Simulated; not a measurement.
## Run report: C$_{3}$H$_{6}$BIn, molecular dynamics (part 1 of 2)

The run: molecular dynamics of C$_{3}$H$_{6}$BIn, SMILES [InH2][BH]C1=CC1. Method and program: RKS revPBE/def2-SVP.

The geometry comes from this level: PBE0-D4/def2-TZVP. Figures and captions count atoms from 1; the log counts them from 0 in places.

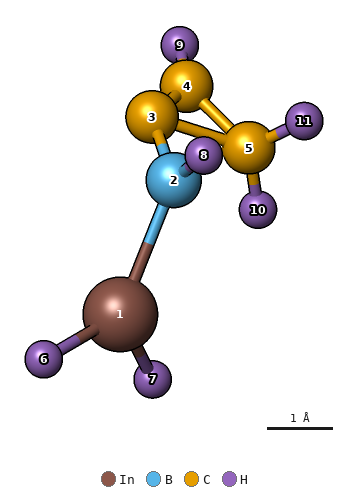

*The input geometry (ball-and-stick view, seen at an oblique angle; atoms are numbered from 1 in the order of the input). Sticks mark near contacts.*

### Input file
```yaml
crystal:
  periodic: [false, false, false]
  atoms:
    - {symbol: In, position_ang: [-2.061621, -0.102813, -0.881988]}
    - {symbol: B, position_ang: [-0.390776, -0.783232, 0.472415]}
    - {symbol: C, position_ang: [0.338311, 0.267540, 1.195850]}
    - {symbol: C, position_ang: [1.419935, 0.951897, 1.052945]}
    - {symbol: C, position_ang: [1.323803, -0.025994, -0.073986]}
    - {symbol: H, position_ang: [-3.732047, -0.462531, -0.588341]}
    - {symbol: H, position_ang: [-1.742804, 0.867926, -2.292146]}
    - {symbol: H, position_ang: [-0.250067, -1.924724, 0.799731]}
    - {symbol: H, position_ang: [2.046429, 1.741599, 1.419204]}
    - {symbol: H, position_ang: [1.078172, 0.369817, -1.056968]}
    - {symbol: H, position_ang: [1.970656, -0.899486, -0.046708]}
basis:
  gaussian: {orbitals: def2-SVP}
hamiltonian: {xc: {name: revPBE}}
md: {timestep: 1 fs, n_steps: 20, ensemble: nvt_langevin, temperature: 300, initial_velocities: maxwell_boltzmann, friction: 0.01, seed: 583}
```

Launched with:
```bash
dft run in.yaml --threads 4 --pin off --events-out ev --progress --plain --max-ram 10444MiB
```

### The program's output
```
Functional definition: revPBE
  name "revPBE"
  cite "Zhang & Yang, Phys. Rev. Lett. 80, 890 (1998) doi:10.1103/PhysRevLett.80.890"
  cite "Perdew, Burke & Ernzerhof, Phys. Rev. Lett. 77, 3865 (1996) doi:10.1103/PhysRevLett.77.3865"
  parameter kappa = 1.245
  parameter beta = 0.06672455060314922
  exchange = pbe_x(kappa = kappa, mu = beta*pi^2/3)
  correlation = pbe_c(beta = beta)
1292 factors; their error is unknown
mean field evaluation 1: about -9044.6239 eV, gradient 5.1e1 eV
mean field evaluation 2: about -9000.8512 eV, gradient 1.1e2 eV
mean field evaluation 4: about -9052.2952 eV, gradient 1.1e1 eV
mean field evaluation 8: about -9052.6831 eV, gradient 1.4e-1 eV
mean field evaluation 16: about -9052.6358 eV, gradient 3.2e-3 eV
mean field -9052.63576779 eV, -332.6782283694 hartree, gradient 3.8e-5 eV, S^2 0.000000; 0 other end points of the search recorded, 0 dependent functions left out
the calculation of the forces begins
reference -9052.63583041 eV, -332.6782306707 hartree; 25, 25 occupied and 87, 87 virtual orbitals, 1292 factors
md step     0: t =     0.00 fs  T =   272.7 K  F+E_penalty+E_count = -9052.63576779 eV  E_kin = 0.387780 eV  (30 SCF iters)
these checks for a lower state are left out or cut short: starts, cluster_reference, orbital_swaps, neighbouring_geometries, increment
1292 factors; their error is unknown
mean field -9052.65095499 eV, -332.6787864887 hartree, gradient 1.4e-5 eV, S^2 0.000000; 0 other end points of the search recorded, 0 dependent functions left out
[... from here on the field's lines of each further geometry are left out, up to the last ...]
md step     1: t =     1.00 fs  T =   285.5 K  F+E_penalty+E_count = -9052.65095499 eV  E_kin = 0.405888 eV  (32 SCF iters)
md step     2: t =     2.00 fs  T =   305.4 K  F+E_penalty+E_count = -9052.65767655 eV  E_kin = 0.434185 eV  (32 SCF iters)
md step     3: t =     3.00 fs  T =   275.9 K  F+E_penalty+E_count = -9052.64079542 eV  E_kin = 0.392351 eV  (33 SCF iters)
md step     4: t =     4.00 fs  T =   248.7 K  F+E_penalty+E_count = -9052.60571586 eV  E_kin = 0.353546 eV  (32 SCF iters)
md step     5: t =     5.00 fs  T =   239.8 K  F+E_penalty+E_count = -9052.56551284 eV  E_kin = 0.340892 eV  (32 SCF iters)
md step     6: t =     6.00 fs  T =   221.6 K  F+E_penalty+E_count = -9052.52302675 eV  E_kin = 0.315112 eV  (33 SCF iters)
md step     7: t =     7.00 fs  T =   186.2 K  F+E_penalty+E_count = -9052.48086709 eV  E_kin = 0.264804 eV  (33 SCF iters)
md step     8: t =     8.00 fs  T =   175.1 K  F+E_penalty+E_count = -9052.44412550 eV  E_kin = 0.248997 eV  (33 SCF iters)
md step     9: t =     9.00 fs  T =   174.0 K  F+E_penalty+E_count = -9052.41828265 eV  E_kin = 0.247443 eV  (33 SCF iters)
md step    10: t =    10.00 fs  T =   169.6 K  F+E_penalty+E_count = -9052.40933031 eV  E_kin = 0.241210 eV  (33 SCF iters)
md step    11: t =    11.00 fs  T =   205.1 K  F+E_penalty+E_count = -9052.41933157 eV  E_kin = 0.291558 eV  (33 SCF iters)
md step    12: t =    12.00 fs  T =   230.7 K  F+E_penalty+E_count = -9052.44583386 eV  E_kin = 0.327988 eV  (33 SCF iters)
md step    13: t =    13.00 fs  T =   262.5 K  F+E_penalty+E_count = -9052.46560594 eV  E_kin = 0.373286 eV  (33 SCF iters)
md step    14: t =    14.00 fs  T =   256.3 K  F+E_penalty+E_count = -9052.46817768 eV  E_kin = 0.364410 eV  (34 SCF iters)
md step    15: t =    15.00 fs  T =   262.3 K  F+E_penalty+E_count = -9052.46629849 eV  E_kin = 0.372925 eV  (33 SCF iters)
md step    16: t =    16.00 fs  T =   258.5 K  F+E_penalty+E_count = -9052.47113707 eV  E_kin = 0.367568 eV  (33 SCF iters)
md step    17: t =    17.00 fs  T =   261.7 K  F+E_penalty+E_count = -9052.48238016 eV  E_kin = 0.372149 eV  (33 SCF iters)
md step    18: t =    18.00 fs  T =   243.3 K  F+E_penalty+E_count = -9052.48785529 eV  E_kin = 0.345873 eV  (30 SCF iters)
md step    19: t =    19.00 fs  T =   233.4 K  F+E_penalty+E_count = -9052.48775846 eV  E_kin = 0.331799 eV  (33 SCF iters)
the calculation of the forces begins
reference -9052.49161824 eV, -332.6729309711 hartree; 25, 25 occupied and 87, 87 virtual orbitals, 1292 factors
1292 factors; their error is unknown
mean field evaluation 192: about -9052.5394 eV, gradient 2.3e-1 eV
mean field -9052.49155533 eV, -332.6729286591 hartree, gradient 3.0e-5 eV, S^2 0.000000; 1 other end points of the search recorded, 0 dependent functions left out
the calculation of the forces begins
reference -9052.49161824 eV, -332.6729309711 hartree; 25, 25 occupied and 87, 87 virtual orbitals, 1292 factors
md step    20: t =    20.00 fs  T =   217.0 K  F+E_penalty+E_count = -9052.49155533 eV  E_kin = 0.308578 eV  (30 SCF iters)
```

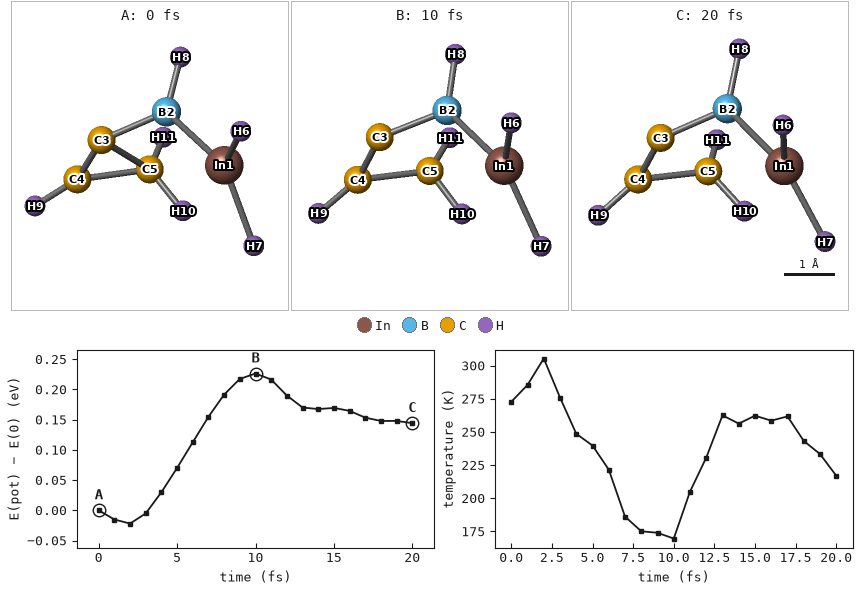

*Frames of the molecular dynamics (ball-and-stick, seen at a tilt) above the curves, on which the letters mark them.*

The trajectory kept here has 21 frames over 20 fs. The temperature starts at 273 K, ranges from 170 to 305 K and averages 236 K over the second half. The potential energy ends 0.144 eV above its first value. After an unweighted best fit of the last frame on the first, the root-mean-square displacement is 0.17 Å, and H6 has moved furthest (0.30 Å).

```
Total energy: -9052.49161824 eV, -332.6729309711 hartree
Atom 0 at    -2.067128    -0.116753    -0.859490 Å, force     0.260281    -0.259933     0.312002 eV/Å
Atom 1 at    -0.359322    -0.815473     0.520983 Å, force     0.043898    -0.148424     0.506361 eV/Å
Atom 2 at     0.390327     0.306388     1.177570 Å, force    -0.317973    -0.970438    -0.799027 eV/Å
Atom 3 at     1.485833     0.975201     0.908736 Å, force     0.181545     1.420975     0.431516 eV/Å
Atom 4 at     1.445052    -0.037466    -0.152324 Å, force    -1.276826     0.250072     0.097656 eV/Å
Atom 5 at    -3.630100    -0.342389    -0.136584 Å, force    -0.367075     0.024367     0.024960 eV/Å
Atom 6 at    -1.946165     0.587056    -2.437511 Å, force     0.016205     0.137065    -0.260294 eV/Å
Atom 7 at    -0.379852    -1.954451     1.026409 Å, force     0.151320     0.443969    -0.392641 eV/Å
Atom 8 at     1.883034     1.966243     1.092434 Å, force     0.457604     0.256895     0.131807 eV/Å
Atom 9 at     1.103168     0.256692    -1.173359 Å, force     0.259485    -0.162278     0.206806 eV/Å
Atom 10 at     2.123553    -0.860122    -0.018483 Å, force     0.591537    -0.992270    -0.259146 eV/Å
Dipole moment:     0.410152     0.135415    -0.109174 e Å
```

### Trajectory as extended XYZ (Å, eV, eV/Å), 19 of the 21 frames kept, from step=0 to step=20
```
11
Properties=species:S:1:pos:R:3:forces:R:3 step=0 time_fs=0.0 energy=-9052.63577 temperature=272.7
In   -2.0616   -0.1028   -0.8820   -0.0307  -0.0419  -0.0025
B    -0.3908   -0.7832    0.4724   -0.1730  -0.0425  -0.1725
C     0.3383    0.2675    1.1959   -1.2546  -0.4343   0.6037
C     1.4199    0.9519    1.0529    1.0446   0.7400  -0.0039
C     1.3238   -0.0260   -0.0740   -0.0875   0.0008   0.0877
H    -3.7320   -0.4625   -0.5883   -0.3069  -0.0621   0.0536
H    -1.7428    0.8679   -2.2921    0.0459   0.1759  -0.2539
H    -0.2501   -1.9247    0.7997    0.0124  -0.5257   0.1199
H     2.0464    1.7416    1.4192    0.4242   0.5104   0.2247
H     1.0782    0.3698   -1.0570   -0.0952   0.2178  -0.6211
H     1.9707   -0.8995   -0.0467    0.4208  -0.5385  -0.0357
11
Properties=species:S:1:pos:R:3:forces:R:3 step=1 time_fs=1.0 energy=-9052.65095 temperature=285.5
In   -2.0623   -0.1031   -0.8815   -0.0924  -0.0299  -0.0559
B    -0.3935   -0.7816    0.4761   -0.0551  -0.1329  -0.1049
C     0.3369    0.2716    1.2015   -1.2202  -0.5137   0.3274
C     1.4190    0.9524    1.0459    1.4708   1.0417   0.0963
C     1.3341   -0.0290   -0.0799   -0.1630  -0.1420   0.3356
H    -3.7358   -0.4643   -0.5555   -0.2163  -0.0252   0.0179
H    -1.7397    0.8555   -2.3111    0.0091   0.1091  -0.1571
H    -0.2333   -1.9222    0.8179   -0.0563  -0.4236   0.0712
H     2.0475    1.7612    1.4009    0.1687   0.1789   0.1075
H     1.0990    0.3700   -1.0619   -0.1711   0.2329  -0.6761
H     1.9627   -0.9245   -0.0595    0.3258  -0.2953   0.0379
11
Properties=species:S:1:pos:R:3:forces:R:3 step=2 time_fs=2.0 energy=-9052.65768 temperature=305.4
In   -2.0625   -0.1035   -0.8807   -0.1554  -0.0001  -0.1407
B    -0.3964   -0.7804    0.4800    0.0697  -0.3081  -0.0225
C     0.3344    0.2747    1.2073   -0.9757  -0.4468   0.0543
C     1.4198    0.9537    1.0385    1.6148   1.1197   0.1706
C     1.3443   -0.0319   -0.0856   -0.1647  -0.3205   0.3220
H    -3.7393   -0.4659   -0.5212   -0.1217   0.0132  -0.0232
H    -1.7352    0.8440   -2.3338   -0.0351   0.0233  -0.0251
H    -0.2162   -1.9234    0.8361   -0.1380  -0.2506  -0.0021
H     2.0486    1.7792    1.3845   -0.0255  -0.0870   0.0252
H     1.1186    0.3738   -1.0742   -0.1814   0.1321  -0.4664
H     1.9597   -0.9538   -0.0744    0.1131   0.1249   0.1079
11
Properties=species:S:1:pos:R:3:forces:R:3 step=3 time_fs=3.0 energy=-9052.64079 temperature=275.9
In   -2.0625   -0.1042   -0.8797   -0.2237   0.0283  -0.2311
B    -0.3992   -0.7796    0.4838    0.1793  -0.5206   0.0574
C     0.3313    0.2757    1.2128   -0.5835  -0.2523  -0.1997
C     1.4214    0.9557    1.0311    1.5499   1.0241   0.2153
C     1.3546   -0.0341   -0.0917   -0.1830  -0.4458   0.1658
H    -3.7431   -0.4677   -0.4892   -0.0264   0.0504  -0.0653
H    -1.7314    0.8324   -2.3573   -0.0770  -0.0588   0.1106
H    -0.2008   -1.9254    0.8556   -0.2220  -0.0735  -0.0874
H     2.0486    1.7957    1.3680   -0.1618  -0.2822  -0.0207
H     1.1355    0.3793   -1.0909   -0.1607  -0.0220  -0.1261
H     1.9583   -0.9823   -0.0917   -0.0912   0.5523   0.1811
11
Properties=species:S:1:pos:R:3:forces:R:3 step=4 time_fs=4.0 energy=-9052.60572 temperature=248.7
In   -2.0623   -0.1048   -0.8787   -0.3155   0.0394  -0.2957
B    -0.4023   -0.7799    0.4869    0.2817  -0.6850   0.1388
C     0.3283    0.2749    1.2178   -0.1028   0.0290  -0.4378
C     1.4241    0.9583    1.0243    1.2631   0.7158   0.2068
C     1.3647   -0.0359   -0.0976   -0.2758  -0.4583   0.0224
H    -3.7480   -0.4709   -0.4572    0.0815   0.0882  -0.1107
H    -1.7324    0.8213   -2.3783   -0.1094  -0.1209   0.2215
H    -0.1892   -1.9265    0.8750   -0.2940   0.0564  -0.1666
H     2.0479    1.8086    1.3481   -0.2005  -0.3410  -0.0022
H     1.1493    0.3835   -1.1067   -0.1426  -0.1545   0.1711
H     1.9537   -1.0054   -0.1085   -0.1858   0.8308   0.2523
11
Properties=species:S:1:pos:R:3:forces:R:3 step=6 time_fs=6.0 energy=-9052.52303 temperature=221.6
In   -2.0620   -0.1057   -0.8765   -0.4949   0.0201  -0.3346
B    -0.4057   -0.7828    0.4912    0.4523  -0.8303   0.2833
C     0.3227    0.2731    1.2271    0.8753   0.6122  -0.8887
C     1.4316    0.9639    1.0101    0.2549  -0.3863   0.0437
C     1.3847   -0.0415   -0.1082   -0.7377  -0.0006  -0.0856
H    -3.7578   -0.4728   -0.3925    0.2845   0.1532  -0.2014
H    -1.7415    0.7987   -2.4090   -0.1484  -0.1883   0.3583
H    -0.1726   -1.9240    0.9119   -0.3983   0.1579  -0.2826
H     2.0396    1.8224    1.2934    0.0626   0.0287   0.2200
H     1.1726    0.3825   -1.1294   -0.1559  -0.2782   0.4923
H     1.9385   -1.0236   -0.1383    0.0056   0.7115   0.3954
```

Run time: the run behind this (11 atoms in its input) needed 25 s (wall time) on 4 threads of Arm Neoverse V2. The host was shared, and the program was a development build.
